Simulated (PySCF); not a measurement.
# ClF: NMR shifts, electronic excitations and K edges in gas and solvents

Aim: compute the NMR shifts, electronic excitations and K edges of ClF (`FCl`), and see what a dielectric continuum does where one was used.

Programs: PySCF 2.14.0, with density-fitted response routines of our own. Each step states its level of theory. These are calculated values for one molecule, in the gas phase or a continuum, unless marked as measured. Atoms count from 0, in the outputs and in this text.

**What was measured.**

NIST CCCBDB Release 22 (SRD 101), experimental dipoles reports, for the gas: dipole moment 0.88 D.

How close the calculation comes is told below.

### Step 1. The molecule as given

2 atoms, charge 0, multiplicity 1; geometry from: GFN2-xTB.

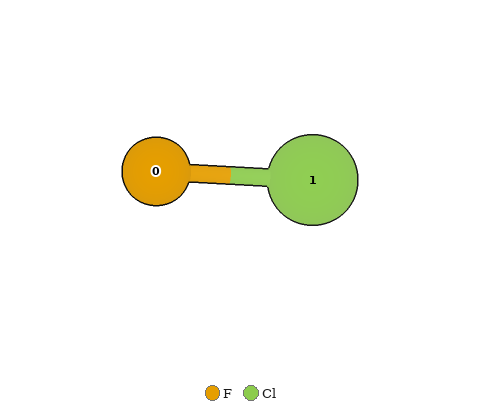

The starting geometry (fluorine amber, chlorine green), atoms numbered.

### Step 2. Optimising the geometry at PBE0-D3(BJ)/def2-SVP

The job: settings as JSON, then the geometry in Å.

```
{"job": {"xc": "PBE0", "basis": "def2-SVP", "d3": "d3bj", "grid": 1, "kind": "geom"}, "charge": 0, "multiplicity": 1}
F      0.842181    -0.002998    -0.002713
Cl    -0.839424     0.004267    -0.011435
```

The log of the run:

```text
step   0  E = -559.47579295  max force = 0.019490
step   1  E = -559.47646540  max force = 0.003027
step   2  E = -559.47648168  max force = 0.000609
step   3  E = -559.47648226  max force = 0.000185
optimisation converged
```

Wall time 3.7 s (1 thread, shared host).

Step by step:

```
step  energy from step 0 (eV)  largest force component (eV/Å)
   0                   0.0000                          1.0022
   1                  -0.0183                          0.1557
   2                  -0.0187                          0.0313
   3                  -0.0188                          0.0095
```

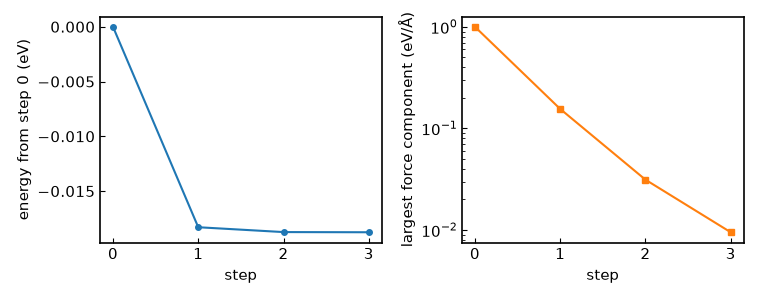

Energy and force, step by step.

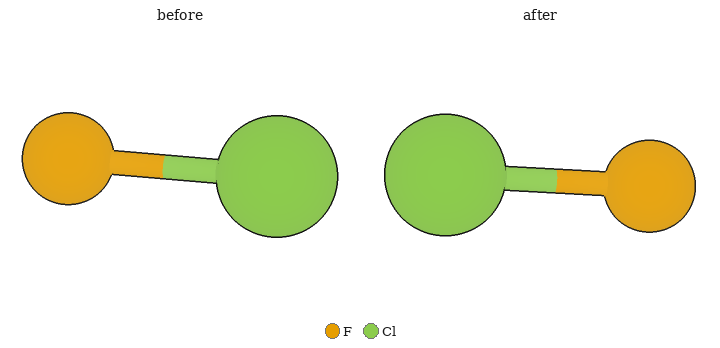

The geometry before (left) and after (right).

The bond:

```
  bond  before (Å)  after (Å)  change (Å)
F0–Cl1       1.682      1.643      -0.038
```

The next job starts from the end point, and lists it.

```
                         at the end point           value
  point group (found at 0.08 Å tolerance)             C∞v
rotational constants (GHz, main isotopes)  15.199, 15.199
                        dipole moment (D)            1.15
```

### Step 3. NMR shieldings: PBE0/pcSseg-1 in chloroform

The job: settings as JSON, then the geometry in Å.

```
{"job": {"kind": "nmr", "xc": "PBE0", "basis": "pcSseg-1", "solvent": "chloroform", "pop": true}, "charge": 0, "multiplicity": 1}
F     -0.760034    -0.256156     0.164543
Cl     0.762953     0.257403    -0.178700
```

With the program's defaults for keys left out, this is: GIAO PBE0/pcSseg-1 NMR shielding, non-relativistic, IEF-PCM chloroform.

The log of the run:

```text
coarse grid: 2712 points
cycle   1  E = -559.6469462760  dE =  1.218e-01  |g| = 3.188e-01  |ddm| = 1.335e+00
cycle   2  E = -559.6296030773  dE =  1.734e-02  |g| = 4.600e-01  |ddm| = 3.816e-01
cycle   3  E = -559.6625282417  dE = -3.293e-02  |g| = 6.122e-02  |ddm| = 2.509e-01
cycle   4  E = -559.6631411108  dE = -6.129e-04  |g| = 8.472e-03  |ddm| = 3.537e-02
cycle   5  E = -559.6631554296  dE = -1.432e-05  |g| = 1.447e-03  |ddm| = 7.192e-03
cycle   6  E = -559.6631557702  dE = -3.407e-07  |g| = 1.477e-04  |ddm| = 1.346e-03
final grid: 23352 points
cycle   7  E = -559.6789501629  dE = -9.883e-06  |g| = 2.558e-03  |ddm| = 4.903e-03
cycle   8  E = -559.6789498768  dE =  2.861e-07  |g| = 2.409e-03  |ddm| = 2.966e-03
cycle   9  E = -559.6789506498  dE = -7.729e-07  |g| = 9.611e-04  |ddm| = 1.813e-03
cycle  10  E = -559.6789507865  dE = -1.367e-07  |g| = 4.971e-05  |ddm| = 4.230e-04
cycle  11  E = -559.6789507869  dE = -4.170e-10  |g| = 1.161e-05  |ddm| = 5.656e-05
converged SCF energy = -559.6789507869

GIAO shielding tensors (ppm)
atom      isotropic    diamagn.    paramagn.     s11        s22        s33       span
  0 F      655.547     469.665     185.882    492.794    736.912    736.934    244.140
  1 Cl    -571.116    1140.898   -1712.013  -1433.418  -1433.373   1153.444   2586.862
```

Run time: 3.5 s. Hardware: 1 thread, shared host.

Shifts follow as δ = σ(reference) − σ, with reference shieldings (ppm) from runs at the same level and on the same kind of geometry: ¹⁹F CFCl3 179.6. The references are single molecules in the same continuum, so shifts against H2O, NH3, PH3, H3PO4 or CFCl3 are not on the usual liquid scales and can be off by tens of ppm.

```
atoms            environment  σ (ppm)  δ (ppm)
   F0  fluorine bonded to Cl    655.5   -475.9
  Cl1   chlorine bonded to F     -571        –
```

Charges from the same density, by scheme (e):

```
atoms  Mulliken    IAO  Hirshfeld  ESP fit
   F0     -0.30  -0.31      -0.10    -0.14
  Cl1      0.30   0.31       0.10     0.14
```

Mayer bond orders: F0–Cl1 0.90.

### Step 4. Ultraviolet spectrum: CAM-B3LYP/def2-SVPD

The job: settings as JSON, then the geometry in Å.

```
{"job": {"kind": "uv", "xc": "CAM-B3LYP", "basis": "def2-SVPD", "dynamic": true, "nstates": 6, "ntriplets": 0}, "charge": 0, "multiplicity": 1}
F     -0.760034    -0.256156     0.164543
Cl     0.762953     0.257403    -0.178700
```

Method: TDDFT CAM-B3LYP/def2-SVPD, vertical, gas phase, core orbitals frozen in the response.

The log of the run:

```text
coarse grid: 2712 points
cycle   1  E = -559.6588223378  dE =  7.965e-02  |g| = 3.064e-01  |ddm| = 1.427e+00
cycle   2  E = -559.6584218622  dE =  4.005e-04  |g| = 3.299e-01  |ddm| = 3.931e-01
cycle   3  E = -559.6759024603  dE = -1.748e-02  |g| = 8.150e-02  |ddm| = 2.270e-01
cycle   4  E = -559.6770105371  dE = -1.108e-03  |g| = 6.471e-03  |ddm| = 4.558e-02
cycle   5  E = -559.6770233047  dE = -1.277e-05  |g| = 1.815e-03  |ddm| = 8.127e-03
cycle   6  E = -559.6770242600  dE = -9.553e-07  |g| = 2.215e-04  |ddm| = 1.874e-03
final grid: 23352 points
cycle   7  E = -559.7337187045  dE = -1.842e-06  |g| = 1.488e-03  |ddm| = 6.587e-03
cycle   8  E = -559.7337185681  dE =  1.365e-07  |g| = 1.784e-03  |ddm| = 1.783e-03
cycle   9  E = -559.7337190674  dE = -4.994e-07  |g| = 2.890e-04  |ddm| = 1.048e-03
cycle  10  E = -559.7337190840  dE = -1.651e-08  |g| = 2.248e-05  |ddm| = 2.526e-04
cycle  11  E = -559.7337190843  dE = -3.643e-10  |g| = 6.938e-06  |ddm| = 4.888e-05
converged SCF energy = -559.7337190843

Static polarisability (au): isotropic 18.053, principal 15.850 15.850 22.457

Singlet excitations
state   eV       nm        f      main configurations
  1   3.9505    313.8   0.00002   H->L 0.98
  2   3.9506    313.8   0.00002   H-1->L 0.98
  3   8.1354    152.4   0.00307   H-2->L 0.96
  4   8.1356    152.4   0.00307   H-3->L 0.96
  5   9.2599    133.9   0.07602   H->L+1 0.98
  6   9.2599    133.9   0.07602   H-1->L+1 0.98
```

It took 2.9 s on 1 thread, shared host.

The orbitals next to the gap, with their largest atomic shares:

```
orbital      eV              atoms
 HOMO−3  -15.53  F0 80 %, Cl1 20 %
 HOMO−2  -15.53  F0 80 %, Cl1 20 %
 HOMO−1  -11.15  Cl1 76 %, F0 24 %
   HOMO  -11.15  Cl1 76 %, F0 24 %
   LUMO   -2.24  Cl1 68 %, F0 32 %
 LUMO+1    1.70  Cl1 90 %, F0 10 %
 LUMO+2    2.71  Cl1 86 %, F0 14 %
```

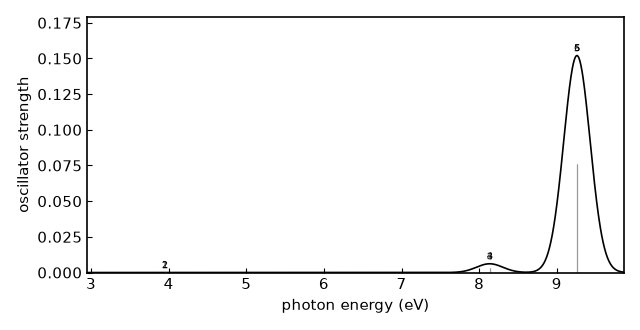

Absorption spectrum from the 6 singlet states computed; above the last one it falls off for lack of states. Lines are broadened to a width of 0.40 eV (Gaussian).

Further results of this job:

```
           property  computed  measured
  dipole moment (D)      1.03      0.88
polarisability (Å³)      2.68         –
 HOMO–LUMO gap (eV)      8.91         –
      −ε(HOMO) (eV)     11.15         –
C6 with itself (au)       156         –
```

Measured: gas; NIST CCCBDB Release 22 (SRD 101), experimental dipoles.

### Step 5. Excited states and response: CAM-B3LYP/def2-SVPD in chloroform

The job: settings as JSON, then the geometry in Å.

```
{"job": {"kind": "uv", "xc": "CAM-B3LYP", "basis": "def2-SVPD", "solvent": "chloroform", "nstates": 6, "ntriplets": 0}, "charge": 0, "multiplicity": 1}
F     -0.760034    -0.256156     0.164543
Cl     0.762953     0.257403    -0.178700
```

With the program's defaults for keys left out, this is: TDDFT CAM-B3LYP/def2-SVPD, vertical, IEF-PCM chloroform (non-equilibrium linear response), core orbitals frozen in the response.

The log of the run:

```text
coarse grid: 2712 points
cycle   1  E = -559.6607059917  dE =  7.782e-02  |g| = 3.012e-01  |ddm| = 1.427e+00
cycle   2  E = -559.6628122744  dE = -2.106e-03  |g| = 3.022e-01  |ddm| = 3.809e-01
cycle   3  E = -559.6772199293  dE = -1.441e-02  |g| = 7.758e-02  |ddm| = 2.110e-01
cycle   4  E = -559.6782039173  dE = -9.840e-04  |g| = 5.728e-03  |ddm| = 4.244e-02
cycle   5  E = -559.6782146872  dE = -1.077e-05  |g| = 1.564e-03  |ddm| = 7.569e-03
cycle   6  E = -559.6782154307  dE = -7.434e-07  |g| = 2.746e-04  |ddm| = 1.870e-03
final grid: 23352 points
cycle   7  E = -559.7349151322  dE = -1.926e-06  |g| = 1.446e-03  |ddm| = 6.680e-03
cycle   8  E = -559.7349150847  dE =  4.754e-08  |g| = 1.601e-03  |ddm| = 1.716e-03
cycle   9  E = -559.7349154759  dE = -3.913e-07  |g| = 2.884e-04  |ddm| = 9.541e-04
cycle  10  E = -559.7349154919  dE = -1.591e-08  |g| = 2.448e-05  |ddm| = 2.471e-04
cycle  11  E = -559.7349154923  dE = -4.432e-10  |g| = 6.726e-06  |ddm| = 5.407e-05
converged SCF energy = -559.7349154923

Static polarisability (au): isotropic 20.927, principal 18.362 18.366 26.051

Singlet excitations
state   eV       nm        f      main configurations
  1   3.9692    312.4   0.00005   H->L 0.85, H-1->L 0.14
  2   3.9693    312.4   0.00005   H-1->L 0.85, H->L 0.14
  3   8.2224    150.8   0.00419   H-2->L 0.98
  4   8.2225    150.8   0.00420   H-3->L 0.98
  5   9.2112    134.6   0.08664   H->L+1 0.67, H-1->L+1 0.30
  6   9.2113    134.6   0.08663   H-1->L+1 0.67, H->L+1 0.30
```

It took 2.2 s on 1 thread, shared host.

In short: HOMO -11.08 eV, LUMO -2.13 eV; lowest singlet 3.97 eV.

### Step 6. Core excitations: BHandHLYP/def2-SVPD+aug-pcX-1

The job: settings as JSON, then the geometry in Å.

```
{"job": {"kind": "xas", "xc": "BHandHLYP", "basis": {"default": "aug-pcX-1", "H": "pcseg-1", "Cl": "def2-SVPD"}}, "charge": 0, "multiplicity": 1}
F     -0.760034    -0.256156     0.164543
Cl     0.762953     0.257403    -0.178700
```

Level: core-valence-separated TDA BHandHLYP/aug-pcX-1 H:pcseg-1 Cl:def2-SVPD, K edges, non-relativistic, gas phase.

The log of the run:

```text
coarse grid: 2712 points
cycle   1  E = -559.7127332721  dE =  6.352e-02  |g| = 3.125e-01  |ddm| = 1.374e+00
cycle   2  E = -559.7121798672  dE =  5.534e-04  |g| = 3.399e-01  |ddm| = 3.482e-01
cycle   3  E = -559.7297919246  dE = -1.761e-02  |g| = 6.438e-02  |ddm| = 1.974e-01
cycle   4  E = -559.7303972453  dE = -6.053e-04  |g| = 7.420e-03  |ddm| = 3.376e-02
cycle   5  E = -559.7304102376  dE = -1.299e-05  |g| = 1.324e-03  |ddm| = 6.688e-03
cycle   6  E = -559.7304106996  dE = -4.621e-07  |g| = 1.071e-04  |ddm| = 1.407e-03
final grid: 23352 points
cycle   7  E = -559.7588523430  dE = -1.605e-05  |g| = 1.397e-03  |ddm| = 4.981e-03
cycle   8  E = -559.7588523514  dE = -8.349e-09  |g| = 1.055e-03  |ddm| = 1.011e-03
cycle   9  E = -559.7588524861  dE = -1.347e-07  |g| = 3.938e-04  |ddm| = 6.325e-04
cycle  10  E = -559.7588525091  dE = -2.307e-08  |g| = 5.946e-05  |ddm| = 2.413e-04
cycle  11  E = -559.7588525099  dE = -8.224e-10  |g| = 7.549e-06  |ddm| = 5.910e-05
converged SCF energy = -559.7588525099

F K edge
   eV          f      from atoms
  679.918   0.05382   F0
  688.487   0.00287   F0
  690.240   0.00188   F0
  690.355   0.00490   F0
  690.355   0.00490   F0
  691.656   0.00912   F0
  691.656   0.00912   F0
  691.814   0.00046   F0
```

Wall time 1.4 s (1 thread, shared host).

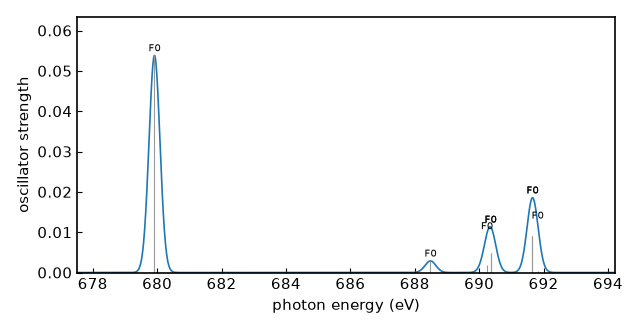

The F K edge. Lines are broadened to a width of 0.40 eV (Gaussian).

### Step 7. Comparing the runs: electronic excitations

Excitations and ground-state properties, with basis size and wall time:

```
                              run  lowest singlet (eV)  brightest (eV)      f  gap (eV)  α (Å³)  μ (D)  functions   time
              CAM-B3LYP/def2-SVPD                 3.95            9.26  0.076      8.91    2.68   1.03         50  2.9 s
CAM-B3LYP/def2-SVPD in chloroform                 3.97            9.21  0.087      8.95    3.10   1.21         50  2.2 s
```

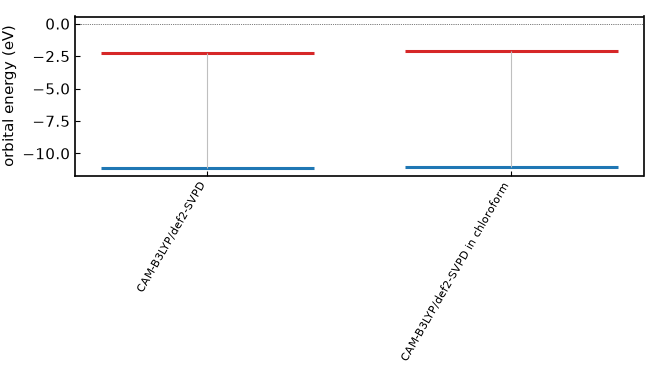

HOMO (blue) and LUMO (red) run by run.

### Step 8. Summary of results

| quantity | value |
| --- | --- |
| point group | C∞v |
| rotational constants (main isotopes) | 15.20, 15.20 GHz |
| ¹⁹F shifts against CFCl3 (PBE0/pcSseg-1, chloroform) | -475.9 ppm |
| shieldings of Cl (PBE0/pcSseg-1, chloroform) | Cl1 -571.1 ppm |
| lowest singlet (CAM-B3LYP/def2-SVPD) | 3.95 eV (314 nm), f = 0.000 |
| brightest single state of those computed | state 5, 9.26 eV, f = 0.076 |
| F K edge | first line 679.92 eV, strongest 679.92 eV (f = 0.054) |
| range of the lowest singlet | 3.95 to 3.97 eV |

**Reading.** Relaxing lowered the energy by 0.019 eV in 3 steps; the close pair that moved most is F0–Cl1, from 1.682 to 1.643 Å. At PBE0/pcSseg-1: Shielding is most anisotropic at Cl1 (span 2587 ppm, paramagnetic term -1712 ppm). The first singlet state (HOMO→LUMO 0.98) lies at 3.95 eV and is dark; of the 6 states computed, the strongest absorption comes from states 5 to 6 together at 9.26 eV (the last computed, so partners may be missing). The dipole moment, 1.03 D, compares with 0.88 D measured. At the F edge the strongest single line lifts a 1s electron of F0 into LUMO (weight 0.92), and it is the first line. Absolute edge energies from this method are off by several eV; spacings are better. The lowest singlet runs from 3.95 eV (CAM-B3LYP/def2-SVPD) to 3.97 eV (CAM-B3LYP/def2-SVPD in chloroform), while the orbital gap spans 8.91 to 8.95 eV. The lowest state need not be the same one in every run.
